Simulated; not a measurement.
# Rb: a line through a two-coordinate scan, part 2 of 2

One line of a two-coordinate grid on Rb (R-3m, No. 166; 3 atoms in the cell): volume per atom is varied, at c/a of the conventional cell = 8.22.

DFT PBE+D3(BJ), scalar-relativistic, plane waves, PAW. Earlier steps stand in the parts before.

## (6) Grid point (85.9 Å³, 8.22)

Input file input.yaml:

```yaml
crystal:
  lattice:
    - [2.3852539322, 1.3771269999, 13.0724636839]
    - [-2.3852539322, 1.3771269999, 13.0724636839]
    - [0.0, -2.7542539997, 13.0724636839]
  atoms:
    - { symbol: Rb, position: [0.0, 0.0, 0.0] }
    - { symbol: Rb, position: [0.7777983933, 0.7777983933, 0.7777983933] }
    - { symbol: Rb, position: [0.2222016067, 0.2222016067, 0.2222016067] }
basis:
  ecutwfc: 420
kpoints:
  mp_grid: { grid: [12, 12, 12] }
hamiltonian:
  xc: pbe
  dispersion: d3bj
scf:
  occupations: { method: gaussian, width: 0.15 }
output:
  forces: true
  stress: true
  eigenvalues: true
```

Started as:

```sh
dft run input.yaml --threads 1 --pin off --max-ram 2048MiB --backend cpu --events-out ev --progress --plain --runs-dir out
```

Standard output (excerpt; [...] marks lines left out):

```text
Warning: RAYON_NUM_THREADS=1 ignored (pool sized by the plan → 1); use --threads N
[...]
Pseudopotentials: kind: paw
Pseudopotential: Rb, paw, valence charge 9, recommended cutoff 420 eV (normal), Rb.paw
Functional definition: PBE
[...]
Crystal: 3 atoms, lattice volume = 257.642 Å³
Basis set: ecut = 420 eV, 4975 PW (Γ), FFT grids on a1−a3, a2−a3, a3, exchange–correlation on 64×64×180 points (8 copies of the dense FFT grid, shifted against one another)
Bands: 18, of which v1, the nominal top of the filled ones, is band 14 counted from 1 (13 counted from 0)
Symmetry: 12 space group operations
Space group: R-3m (ITA 166), of the structure as read, at distance tolerance 6.4e-5 Å
k-points: 189 of 1728
[...]
SCF iter   1: F=—  HF=-9802.344270 eV  |F-HF|=—  |Δ(HF+E_count)|=         —  Δρ=2.60e-4  dr2=5.19e-4  ethr=1.77e-3  ⟨swp⟩=7.4  Hψ=18085  notcnv=0
[...]
SCF iter   7: F=-9802.345249 eV  HF=-9802.345249 eV  |F-HF|=1.78e-9  |Δ(HF+E_count)|=   1.23e-8  Δρ=1.78e-6  dr2=1.21e-8  ethr=3.70e-10  ⟨swp⟩=5.9  Hψ=14983  notcnv=0
[...]
SCF converged after 7 iterations
Free energy (F): -9802.345249 eV
[...]
E sigma→0 (E₀):  -9802.329333 eV
Entropy (-TS):   -0.031832 eV (-10.611 meV/atom)
Fermi energy:    2.196005 eV
[...]
--- Forces (eV/Å), atoms counted from 1 ---
  atom   1  Rb     0.00000000     0.00000000    -0.00000000
  atom   2  Rb     0.00000000    -0.00000000    -0.00029994
  atom   3  Rb     0.00000000     0.00000000     0.00029994
[...]
--- Stress (GPa, compression-positive) ---
        0.215339       0.000000       0.000000
        0.000000       0.215339      -0.000000
        0.000000      -0.000000      -0.347380
  P = ⅓ Tr σ = 0.0278 GPa (0.278 kbar)
--- Band table (eV; the first three rows and the last of 189) ---
  k-point 0: bands = ["-26.6869", "-26.6849", "-26.6847", "-10.7955", "-10.7955", "-10.7324", "-10.7227", "-10.7227", "-10.7225", "-10.7225", "-10.7167", "-10.7167", "0.1441", "1.1731", "1.1737", "3.5430", "3.5448", "5.2779"]
[...]
```

Run time: 28 s. Hardware: 1 thread of Arm Neoverse V2, shared host; peak memory 0.86 GiB.

On the map this point reads 11.4 meV/atom.

## (7) The run at (91.0 Å³, 8.22)

input.yaml: that of step 6 with these lines changed.

```diff
@@ -2,5 +2,5 @@
   lattice:
-    - [2.3852539322, 1.3771269999, 13.0724636839]
-    - [-2.3852539322, 1.3771269999, 13.0724636839]
-    - [0.0, -2.7542539997, 13.0724636839]
+    - [2.4320386811, 1.4041381872, 13.3288690595]
+    - [-2.4320386811, 1.4041381872, 13.3288690595]
+    - [0.0, -2.8082763744, 13.3288690595]
   atoms:
```

Started as:

```sh
dft run input.yaml --threads 1 --pin off --max-ram 2048MiB --backend cpu --events-out ev --progress --plain --runs-dir out
```

Standard output (excerpt; [...] marks lines left out):

```text
Warning: RAYON_NUM_THREADS=1 ignored (pool sized by the plan → 1); use --threads N
[...]
[... 3 set-up lines as earlier in the session ...]
[...]
Crystal: 3 atoms, lattice volume = 273.102 Å³
Basis set: ecut = 420 eV, 5325 PW (Γ), FFT grids on a1−a3, a2−a3, a3, exchange–correlation on 72×72×192 points (8 copies of the dense FFT grid, shifted against one another)
Bands: 18, of which v1, the nominal top of the filled ones, is band 14 counted from 1 (13 counted from 0)
[... 1 set-up line as earlier in the session ...]
Space group: R-3m (ITA 166), of the structure as read, at distance tolerance 6.5e-5 Å
k-points: 189 of 1728
[...]
SCF iter   1: F=—  HF=-9802.339010 eV  |F-HF|=—  |Δ(HF+E_count)|=         —  Δρ=2.60e-4  dr2=5.66e-4  ethr=1.77e-3  ⟨swp⟩=7.5  Hψ=18073  notcnv=0
[...]
SCF iter   6: F=-9802.339650 eV  HF=-9802.339650 eV  |F-HF|=1.80e-8  |Δ(HF+E_count)|=   2.45e-7  Δρ=3.34e-6  dr2=7.13e-8  ethr=3.70e-10  ⟨swp⟩=7.3  Hψ=16610  notcnv=0
[...]
SCF converged after 6 iterations
Free energy (F): -9802.339650 eV
[...]
E sigma→0 (E₀):  -9802.323512 eV
Entropy (-TS):   -0.032275 eV (-10.758 meV/atom)
Fermi energy:    1.942930 eV
[...]
--- Forces (eV/Å), atoms counted from 1 ---
  atom   1  Rb    -0.00000000     0.00000000     0.00000000
  atom   2  Rb     0.00000000     0.00000000    -0.00020767
  atom   3  Rb    -0.00000000    -0.00000000     0.00020767
[...]
--- Stress (GPa, compression-positive) ---
        0.026362      -0.000000      -0.000000
       -0.000000       0.026362       0.000000
       -0.000000       0.000000      -0.461560
  P = ⅓ Tr σ = -0.1363 GPa (-1.363 kbar)
--- Band table (eV; the first three rows and the last of 189) ---
  k-point 0: bands = ["-26.9643", "-26.9628", "-26.9626", "-11.0656", "-11.0655", "-11.0146", "-11.0064", "-11.0064", "-11.0062", "-11.0062", "-11.0014", "-11.0014", "-0.0288", "0.9523", "0.9530", "3.2672", "3.2688", "4.9976"]
[...]
```

Wall time 28 s (1 thread of Arm Neoverse V2, shared host); peak memory 0.91 GiB.

On the map this point reads 13.3 meV/atom.

## (8) The run at (96.2 Å³, 8.22)

input.yaml: that of step 7 with these lines changed.

```diff
@@ -2,5 +2,5 @@
   lattice:
-    - [2.4320386811, 1.4041381872, 13.3288690595]
-    - [-2.4320386811, 1.4041381872, 13.3288690595]
-    - [0.0, -2.8082763744, 13.3288690595]
+    - [2.4770791904, 1.4301423374, 13.5757150725]
+    - [-2.4770791904, 1.4301423374, 13.5757150725]
+    - [0.0, -2.8602846748, 13.5757150725]
   atoms:
```

Started as:

```sh
dft run input.yaml --threads 1 --pin off --max-ram 2048MiB --backend cpu --events-out ev --progress --plain --runs-dir out
```

Standard output (excerpt; [...] marks lines left out):

```text
Warning: RAYON_NUM_THREADS=1 ignored (pool sized by the plan → 1); use --threads N
[...]
[... 3 set-up lines as earlier in the session ...]
[...]
Crystal: 3 atoms, lattice volume = 288.558 Å³
Basis set: ecut = 420 eV, 5631 PW (Γ), FFT grids on a1−a3, a2−a3, a3, exchange–correlation on 72×72×192 points (8 copies of the dense FFT grid, shifted against one another)
Bands: 18, of which v1, the nominal top of the filled ones, is band 14 counted from 1 (13 counted from 0)
[... 1 set-up line as earlier in the session ...]
Space group: R-3m (ITA 166), of the structure as read, at distance tolerance 6.6e-5 Å
k-points: 189 of 1728
[...]
SCF iter   1: F=—  HF=-9802.319580 eV  |F-HF|=—  |Δ(HF+E_count)|=         —  Δρ=3.11e-4  dr2=9.42e-4  ethr=1.77e-3  ⟨swp⟩=7.6  Hψ=18037  notcnv=0
[...]
SCF iter   6: F=-9802.320229 eV  HF=-9802.320229 eV  |F-HF|=3.07e-8  |Δ(HF+E_count)|=   4.04e-7  Δρ=3.21e-6  dr2=7.13e-8  ethr=3.70e-10  ⟨swp⟩=7.7  Hψ=17732  notcnv=0
[...]
SCF converged after 6 iterations
Free energy (F): -9802.320229 eV
[...]
E sigma→0 (E₀):  -9802.303823 eV
Entropy (-TS):   -0.032812 eV (-10.937 meV/atom)
Fermi energy:    1.718163 eV
[...]
--- Forces (eV/Å), atoms counted from 1 ---
  atom   1  Rb    -0.00000000     0.00000000     0.00000000
  atom   2  Rb     0.00000000     0.00000000    -0.00012374
  atom   3  Rb     0.00000000    -0.00000000     0.00012374
[...]
--- Stress (GPa, compression-positive) ---
       -0.119887       0.000000       0.000000
        0.000000      -0.119887      -0.000000
        0.000000      -0.000000      -0.542216
  P = ⅓ Tr σ = -0.2607 GPa (-2.607 kbar)
--- Band table (eV; the first three rows and the last of 189) ---
  k-point 0: bands = ["-27.2163", "-27.2152", "-27.2150", "-11.3117", "-11.3116", "-11.2703", "-11.2630", "-11.2630", "-11.2628", "-11.2628", "-11.2589", "-11.2589", "-0.1801", "0.7582", "0.7588", "3.0202", "3.0217", "4.7441"]
[...]
```

Run time: 29 s. Hardware: 1 thread of Arm Neoverse V2, shared host; peak memory 0.95 GiB.

On the map this point reads 19.8 meV/atom.

## (9) Changed: mp_grid.grid [4, 4, 4]

input.yaml: that of step 8 with these lines changed.

```diff
@@ -12,3 +12,3 @@
 kpoints:
-  mp_grid: { grid: [12, 12, 12] }
+  mp_grid: { grid: [4, 4, 4] }
 hamiltonian:
@@ -20,3 +20,3 @@
   forces: true
+  eigenvalues: true
   stress: true
-  eigenvalues: true
```

Started as:

```sh
dft run input.yaml --threads 1 --pin off --max-ram 2048MiB --backend cpu --events-out ev --progress --plain --runs-dir out
```

Standard output (excerpt; [...] marks lines left out):

```text
Warning: RAYON_NUM_THREADS=1 ignored (pool sized by the plan → 1); use --threads N
[...]
[... 3 set-up lines as earlier in the session ...]
[...]
Crystal: 3 atoms, lattice volume = 288.558 Å³
Basis set: ecut = 420 eV, 5631 PW (Γ), FFT grids on a1−a3, a2−a3, a3, exchange–correlation on 72×72×192 points (8 copies of the dense FFT grid, shifted against one another)
Bands: 18, of which v1, the nominal top of the filled ones, is band 14 counted from 1 (13 counted from 0)
[... 2 set-up lines as earlier in the session ...]
k-points: 13 of 64
[...]
SCF iter   1: F=—  HF=-9802.260863 eV  |F-HF|=—  |Δ(HF+E_count)|=         —  Δρ=3.19e-4  dr2=1.01e-3  ethr=1.77e-3  ⟨swp⟩=7.3  Hψ=1231  notcnv=0
[...]
SCF iter   7: F=-9802.261219 eV  HF=-9802.261219 eV  |F-HF|=4.61e-9  |Δ(HF+E_count)|=   3.83e-8  Δρ=1.82e-6  dr2=1.34e-8  ethr=3.70e-10  ⟨swp⟩=6.5  Hψ=1040  notcnv=0
[...]
SCF converged after 7 iterations
Free energy (F): -9802.261219 eV
[...]
E sigma→0 (E₀):  -9802.244913 eV
Entropy (-TS):   -0.032613 eV (-10.871 meV/atom)
Fermi energy:    1.759297 eV
[...]
--- Forces (eV/Å), atoms counted from 1 ---
  atom   1  Rb    -0.00000000    -0.00000000     0.00000000
  atom   2  Rb     0.00000000     0.00000000    -0.00026324
  atom   3  Rb     0.00000000    -0.00000000     0.00026324
[...]
--- Stress (GPa, compression-positive) ---
       -0.087013       0.000000       0.000000
        0.000000      -0.087013      -0.000000
        0.000000      -0.000000      -0.524848
  P = ⅓ Tr σ = -0.2330 GPa (-2.330 kbar)
--- Band table (eV; the first three rows and the last of 13) ---
  k-point 0: bands = ["-27.2167", "-27.2155", "-27.2151", "-11.3123", "-11.3120", "-11.2708", "-11.2636", "-11.2636", "-11.2630", "-11.2630", "-11.2592", "-11.2592", "-0.1808", "0.7574", "0.7582", "3.0195", "3.0209", "4.7436"]
[...]
```

It took 2.7 s on 1 thread of Arm Neoverse V2, shared host; peak memory 0.41 GiB.

```
    run     ending   energy change  pressure (GPa)  gap (eV)  force (eV/Å)  cycles   time
 step 8  converged               0            -0.3      0.00          0.00       6   29 s
variant  converged  +19.7 meV/atom            -0.2      0.00          0.00       7  2.7 s
```

Changing the k-point mesh moves the energy by +19.7 meV/atom. Sampling errors of the energy have no fixed sign. Cost: 7 SCF cycles against 6, 2.7 s against 29 s. The variant is not converged in its settings.

## (10) What came out

The summary covers parts 1 to 2.

| volume per atom (Å³) | step | energy (meV/atom) | slope (meV/atom per Å³) | pressure (GPa) |
| --- | --- | --- | --- | --- |
| 75.6 | 3 | 27.9 | −3.32 | 0.53 |
| 80.7 | 4 | 15.7 | −1.53 | 0.24 |
| 85.9 | 6 | 11.4 | −0.17 | 0.03 |
| 91.0 | 7 | 13.3 | 0.85 | −0.14 |
| 96.2 | 8 | 19.8 | 1.63 | −0.26 |

Energies count from the relaxed crystal. Slopes come from the forces (and the stress, where the cell changes), not from differences of energies.

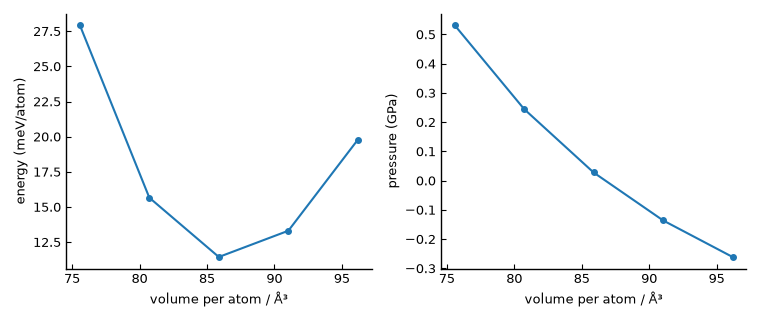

Energy and pressure along the line.

```
                                                     run         outcome
             step 5, run with xc_grid 2 (against step 4)    0.0 meV/atom
step 9, run with mp_grid.grid [4, 4, 4] (against step 8)  +19.7 meV/atom
```

**Reading.** The lowest point of the line is at 85.9 Å³, 11.4 meV/atom from the zero. A fit to energies and slopes at the lowest point and its two neighbours puts the minimum at 86.65 Å³, with a curvature of about 0.22 meV/atom per (Å³)². V·d²E/dV² there is about 3 GPa, a bulk modulus under this line's constraint. The well is lopsided: two grid steps out, the energy rises by 16.5 meV/atom towards smaller values and 8.3 meV/atom towards larger ones. The highest point computed, at 75.6 Å³, lies 16.5 meV/atom above the lowest. This is one cut through a surface in two coordinates; the map's lowest point lies off it. A rigid map gives upper bounds: relaxing the other coordinates can only lower a point.
